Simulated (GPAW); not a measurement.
# How KI absorbs and reflects light

Wanted: where KI starts to absorb, how strongly, and its refractive index.

Method: DFT, PBE, plane-wave PAW (GPAW data sets), scalar-relativistic, RPA, optical limit, in GPAW 26.7.0.

### 1. Starting point

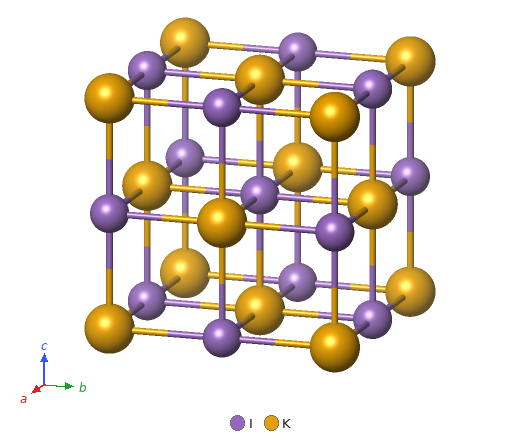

Start, viewed slightly off an axis; iodine purple, potassium orange. This picture shows the conventional cell, with its axes. Some periodic images of atoms are drawn too.

Structure file:

```cif
data_structure
_symmetry_space_group_name_H-M 'Fm-3m'
_symmetry_Int_Tables_number 225
_cell_length_a 7.0655
_cell_length_b 7.0655
_cell_length_c 7.0655
_cell_angle_alpha 90.000
_cell_angle_beta 90.000
_cell_angle_gamma 90.000
_cell_volume 352.73
loop_
_atom_site_label
_atom_site_type_symbol
_atom_site_symmetry_multiplicity
_atom_site_Wyckoff_symbol
_atom_site_fract_x
_atom_site_fract_y
_atom_site_fract_z
_atom_site_occupancy
I1 I 4 b 0.50000 0.00000 0.00000 1
K1 K 4 a 0.00000 0.00000 0.00000 1
```

### 2. Bands for the response

At the fixed density, many empty bands are solved on the mesh of the response, since the spectrum sums over them.

This step: DFT, PBE, plane-wave PAW (GPAW data sets), scalar-relativistic, bands at fixed density (GPAW 26.7.0).

The input, nscf.py:

```python
from ase.dft.bandgap import bandgap
from gpaw import GPAW, FermiDirac

calc = GPAW('gs.gpw').fixed_density(kpts={'size': (9, 9, 9), 'gamma': True}, nbands=55, convergence={'bands': 49},
                                    occupations=FermiDirac(0.001), txt='nscf.txt')
print('gap (eV)', bandgap(calc, output=None)[0])
print('direct gap (eV)', bandgap(calc, direct=True, output=None)[0])
print('top band over the Fermi level (eV)', min(calc.get_eigenvalues(kpt=k)[48] for k in range(len(calc.get_ibz_k_points()))) - calc.get_fermi_level())
calc.write('full.gpw', mode='all')
```

On the command line:

```sh
OMP_NUM_THREADS=1 python nscf.py
```

Numbers of over 12 decimals in the logs are rounded to 6 here.

Output:

```text
Diagonalizing LCAO Hamiltonian
Converting LCAO to pw mode
convergence criteria:
- Maximum integral of absolute [eigenst]ate change: 4e-08 eV^2 / valence electron
maximum number of iterations: 150

SCF iterations
|iter     |      energy | eigst |  dens |
|iter:   1||             | +3.90 |       |
|iter:   2||             | +2.59 |       |
|iter:   3||             | +1.52 |       |
|iter:   4||             | +0.22 |       |
|iter:   5||             | -0.89 |       |
|iter:   6||             | -1.93 |       |
|iter:   7||             | -2.78 |       |
|iter:   8||             | -3.79 |       |
|iter:   9||             | -4.62 |       |
|iter:  10||             | -5.61 |       |
|iter:  11||             | -6.38 |       |
|iter:  12||             | -7.07 |       |
|iter:  13||             | -7.60c|       |
SCF steps: 13
  __  _  _
 | _ |_)|_||  |
 |__||  | ||/\| - 26.7.0

Versions:
  Python: 3.12.14
  ASE:    3.29.0
  Numpy:  2.5.5
  Scipy:  1.18.1
  Libxc:  7.0.0

Input parameters:
  mode=PW(ecut=500.0),
  convergence={'bands': 49},
  gpts=array([27, 27, 27]),
  kpts=MonkhorstPack(size=(9, 9, 9), gamma=True),
  maxiter=150,
  nbands=55,
  occupations=Occupations(name='fermi-dirac', width=0.001, fixmagmom=False),
  parallel={},
  xc=XC(name='PBE')

--- standard output ---
gap (eV) 3.976871
direct gap (eV) 3.976871
top band over the Fermi level (eV) 28.945135
```

Elapsed: 94 s, on 1 thread of Arm Neoverse V2, shared host; peak memory 0.24 GiB.

Read-outs, printed or worked out from the files:

| Property | Result |
| --- | --- |
| gap on the k-mesh | 3.977 eV |
| direct gap on the mesh | 3.977 eV |

### 3. Dielectric function, RPA

Transitions between filled and empty bands, summed over the zone, give the optical response, so mesh, band count and broadening shape it.

The induced potential is part of this response.

This step: DFT, PBE, plane-wave PAW (GPAW data sets), scalar-relativistic, RPA, optical limit (GPAW 26.7.0).

The input, df.py:

```python
from gpaw.response.df import DielectricFunction

df = DielectricFunction('full.gpw', frequencies={'type': 'nonlinear', 'domega0': 0.03, 'omega2': 8},
                        ecut=50,
                        eta=0.15,
                        nbands=49,
                        txt='df.txt')
for direction in ['x', 'z']:
    df.get_dielectric_function(xc='RPA', direction=direction, filename=f'df_{direction}.csv')
```

On the command line:

```sh
OMP_NUM_THREADS=1 python df.py
```

Output:

```text
Using integrator: PointIntegrator
NonLinearFrequencyDescriptor(from 0.000 to 61.537 eV, 491 points)
Nonperiodic BCs:  [False False False]
Using integrator: PointIntegrator
NonLinearFrequencyDescriptor(from 0.000 to 61.537 eV, 491 points)
Nonperiodic BCs:  [False False False]

Calculating chi0 body with:
    Ground state adapter containing:
    Number of spins: 1
    Number of kpoints: 729
    Number of irreducible kpoints: 35
    Number of completely occupied states: 8
    Number of partially occupied states: 8

    Linear response parametrization:
    q_c: [0.0, 0.0, 0.0]
    Number of frequency points: 491
    Planewave cutoff: 50.0
    Number of bands: 49
    Number of planewaves: 65
    Broadening (eta): 0.15

Integrating chi0 body.

Symmetries of q_c:
    Direct symmetries (Uq -> q): 48
    Indirect symmetries (TUq -> q): 0
In total 48 allowed symmetries.

35 groups of equivalent kpoints. 95.198903% reduction.

Integral kind: spectral function

Calculating chi0 optical extensions with:
    Ground state adapter containing:
    Number of spins: 1
    Number of kpoints: 729
    Number of irreducible kpoints: 35
    Number of completely occupied states: 8
    Number of partially occupied states: 8

    Linear response parametrization:
    Number of frequency points: 491
    Planewave cutoff: 50.0
    Number of bands: 49
    Number of planewaves: 65
    Broadening (eta): 0.15
Integrating chi0 head and wings.

Symmetries of q_c:
    Direct symmetries (Uq -> q): 48
    Indirect symmetries (TUq -> q): 0
In total 48 allowed symmetries.

35 groups of equivalent kpoints. 95.198903% reduction.

Integral kind: spectral function wings
```

Wall time 13 s (1 thread); peak memory 0.31 GiB.

Read-outs, printed or worked out from the files:

```
electronic dielectric constant ε∞, mean over x, y and z (by symmetry where fewer were run) : 2.615
main peak of Im epsilon, first axis                                                        : 6.309 eV
```

Some rows of df_x.csv (energy; Re and Im without local fields; Re and Im with them):

```text
0.000000, 3.207583, 0.000000, 2.614720, 0.000000
0.429336, 3.215521, 0.005586, 2.620008, 0.003721
0.878195, 3.241307, 0.011784, 2.637183, 0.007848
1.347938, 3.289296, 0.019145, 2.669144, 0.012750
1.840057, 3.366751, 0.028607, 2.720736, 0.019062
2.356191, 3.486433, 0.042025, 2.800544, 0.028061
2.898142, 3.673232, 0.063886, 2.925612, 0.042962
3.467895, 3.987134, 0.110768, 3.138751, 0.076527
4.067647, 4.558844, 0.339783, 3.527049, 0.259746
4.699832, 5.151653, 0.853434, 3.808273, 0.631498
5.367152, 6.375455, 2.112708, 4.342372, 1.229244
6.072622, 3.991124, 5.550566, 3.417792, 3.327281
6.819608, 1.836193, 3.730562, 1.432878, 2.425518
7.611886, 1.746080, 5.019886, 2.000929, 2.132525
8.453705, -0.494609, 3.611726, 1.408221, 2.352154
9.349861, -1.179648, 1.810574, 0.637909, 2.737325
10.305790, 0.105302, 0.734912, -0.240418, 0.988417
11.327680, 0.233281, 0.736014, 0.154921, 0.717929
12.422601, 0.955319, 1.238757, 0.916980, 0.442296
13.598673, 0.040987, 0.773951, 0.952989, 1.043396
```

The Im ε, E ∥ x or z has structure finer than the step of the table below, so its rows give means over 1 eV, whole bins alone (the curve runs from 0 to 14.0 eV). Peaks (eV: height): 6.3: 3.64, 8.0: 2.75, 9.5: 2.81.

Values under the direct gap are tails of Lorentzian lines. The Im ε, E ∥ x or z by photon energy; means over each step:

```
photon energy (eV)  Im ε, E ∥ x or z
                 1           0.00918
                 2            0.0220
                 3            0.0496
                 4             0.300
                 5             0.986
                 6              3.02
                 7              2.33
                 8              2.41
                 9              2.56
                10              1.74
                11             0.882
                12             0.411
                13             0.663
```

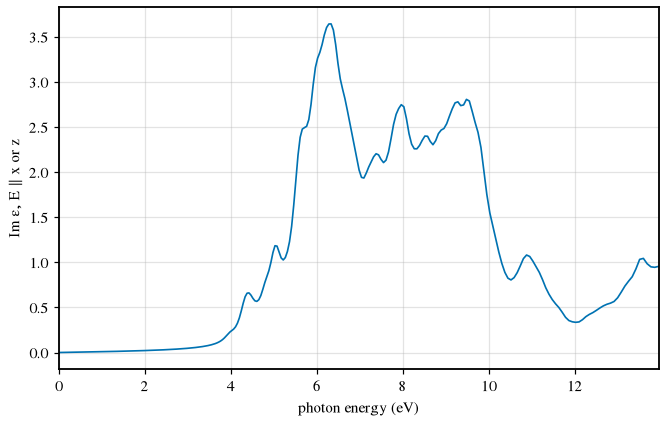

Im ε, E ∥ x or z against photon energy.

Table of Re ε, E ∥ x or z by photon energy:

```
photon energy (eV)  Re ε, E ∥ x or z
                 0              2.61
                 1              2.64
                 2              2.74
                 3              2.96
                 4              3.47
                 5              3.93
                 6              3.66
                 7              1.58
                 8              1.51
                 9              1.20
                10            -0.544
                11             0.215
                12             0.638
                13              1.14
```

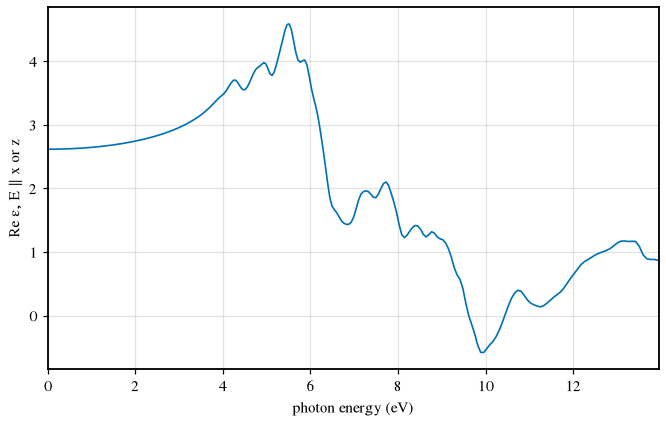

Re ε, E ∥ x or z, plotted against photon energy.

The loss function −Im 1/ε at q → 0, E ∥ x or z has structure finer than the step of the table below, so its rows give means over 1 eV, whole bins alone (the curve runs from 0 to 14.0 eV). Peaks (eV: height): 10.4: 1.21, 11.5: 1.46.

Values under the direct gap are tails of Lorentzian lines. Table of loss function −Im 1/ε at q → 0, E ∥ x or z by energy loss; means over each step:

```
energy loss (eV)  loss function −Im 1/ε at q → 0, E ∥ x or z
               1                                     0.00130
               2                                     0.00289
               3                                     0.00555
               4                                      0.0235
               5                                      0.0577
               6                                       0.144
               7                                       0.278
               8                                       0.285
               9                                       0.330
              10                                       0.649
              11                                        1.08
              12                                       0.816
              13                                       0.397
```

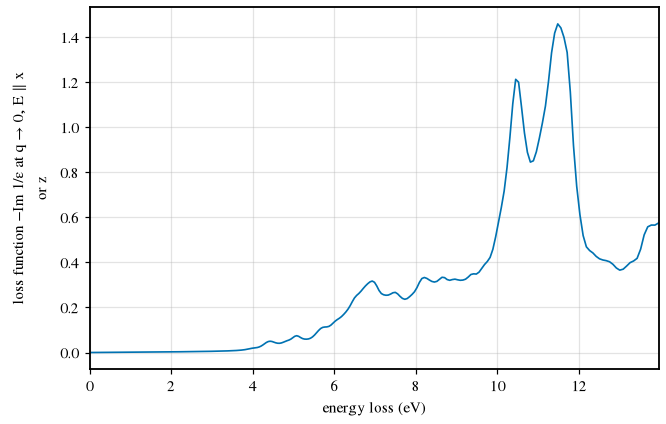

Loss function −Im 1/ε at q → 0, E ∥ x or z, plotted against energy loss.

Table of refractive index n and extinction k by photon energy:

```
photon energy (eV)      n        k
                 0   1.62        0
                 1   1.63  0.00278
                 2   1.66  0.00650
                 3   1.72   0.0136
                 4   1.87   0.0628
                 5   2.00    0.284
                 6   2.06    0.780
                 7   1.44    0.697
                 8   1.52    0.898
                 9   1.41    0.892
                10  0.765     1.06
                11  0.797    0.648
                12  0.824    0.204
                13   1.10    0.276
```

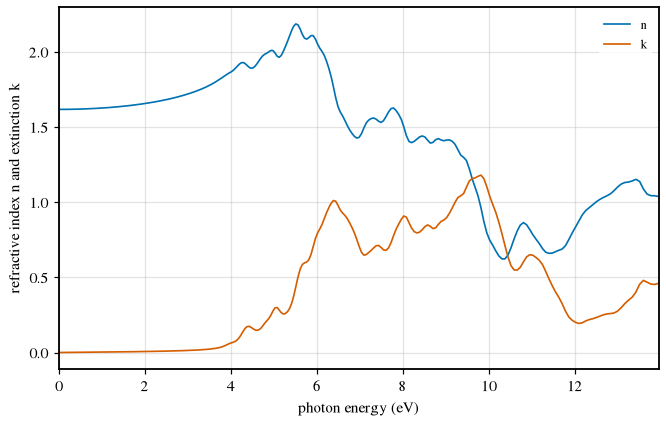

Refractive index n and extinction k, plotted against photon energy.

The Im ε, E ∥ x or z has structure finer than the step of the table below, so its rows give means over 0.5 eV, whole bins alone (the curve runs from 0 to 14.0 eV). Peaks (eV: height): without local fields 6.18: 5.70, 7.73: 5.46, 13.00: 1.45; with local fields 6.33: 3.64, 7.97: 2.75, 9.48: 2.81.

Values under the direct gap are tails of Lorentzian lines. Table of Im ε, E ∥ x or z by photon energy; means over each step:

```
photon energy (eV)  without local fields  with local fields
               0.5               0.00655            0.00436
               1.0                0.0136            0.00908
               1.5                0.0219             0.0146
               2.0                0.0324             0.0216
               2.5                0.0471             0.0315
               3.0                0.0704             0.0476
               3.5                 0.120             0.0836
               4.0                 0.323              0.246
               4.5                 0.782              0.607
               5.0                  1.42               1.01
               5.5                  3.17               1.82
               6.0                  5.30               3.12
               6.5                  4.67               3.20
               7.0                  3.79               2.14
               7.5                  4.83               2.19
               8.0                  4.35               2.57
               8.5                  3.40               2.33
               9.0                  2.77               2.55
               9.5                  1.53               2.71
              10.0                 0.804               1.70
              10.5                 0.850              0.892
              11.0                  1.03              0.989
              11.5                 0.653              0.588
              12.0                 0.687              0.359
              12.5                  1.26              0.466
              13.0                  1.38              0.631
              13.5                 0.939              0.948
```

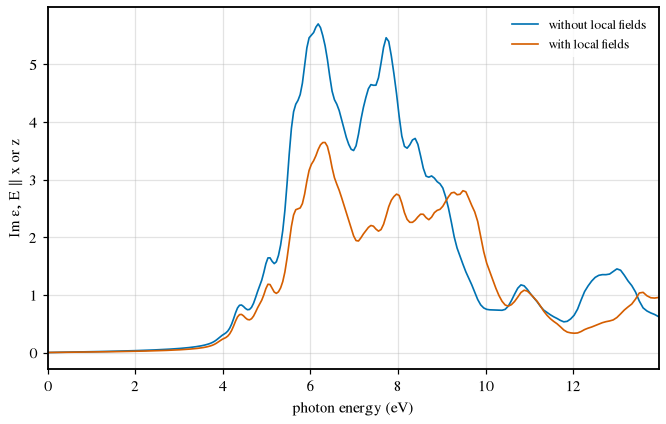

Im ε, E ∥ x or z, plotted against photon energy.

From ε follow the optical constants at some laser and lamp lines:

```
wavelength (nm)     n      k  R (%)     1/α
            800  1.64  0.005    5.9   14 µm
            532  1.67  0.008    6.3  5.1 µm
            450  1.70  0.011    6.7  3.2 µm
            405  1.72  0.014    7.1  2.2 µm
            365  1.76  0.020    7.6  1.5 µm
            308  1.87  0.065    9.2  376 nm
            248  2.00  0.284   11.9   70 nm
```

Below the direct gap, k and the depth come from the tails of the Lorentzian lines, not from transitions.

Rows near the edge hang on the gap, which this functional as a rule makes too small, and phonon-assisted absorption is left out.

### 4. What came out

```yaml
electronic_dielectric_constant_eps_infinity_mean_over_x_y_and_z_by_symmetry_where_fewer_were_run_rpa: 2.61
main_peak_of_im_epsilon_first_axis: 6.31 eV
```

What this shows: At this level (PBE, RPA) KI has ε∞ = 2.61 and n = 1.62 at 1550 nm, and Im ε peaks at 6.3 eV. On the mesh the gap is 3.98 eV and the least direct gap 3.98 eV. Local fields change the static value along x from 3.21 to 2.61 (-18 %). Distinct maxima of Im ε, read by a parabola through the highest points, lie at 5.05 eV (1.2), 6.31 eV (3.7), 7.98 eV (2.7) and 9.50 eV (2.8). Excitons and phonon-assisted transitions are missing; PBE gaps are as a rule too small, which pulls the onset down and ε∞ up. Spin-orbit coupling is left out although heavy atoms are present. The sum runs over mesh points, so small or evenly spaced maxima can still be ripples of the mesh.

[Machine, clock and banner lines and Python warnings are left out of the logs.]

[Logs are printed without paths, hosts, clocks, repeated set-up lines and the standing remarks that a program may print on its own settings, such as how far it seeks lower states.]

[Hosts, paths, dates, database ids (printed as entryN), source tags and the programs' standing remarks are cut or masked in the printed files.]
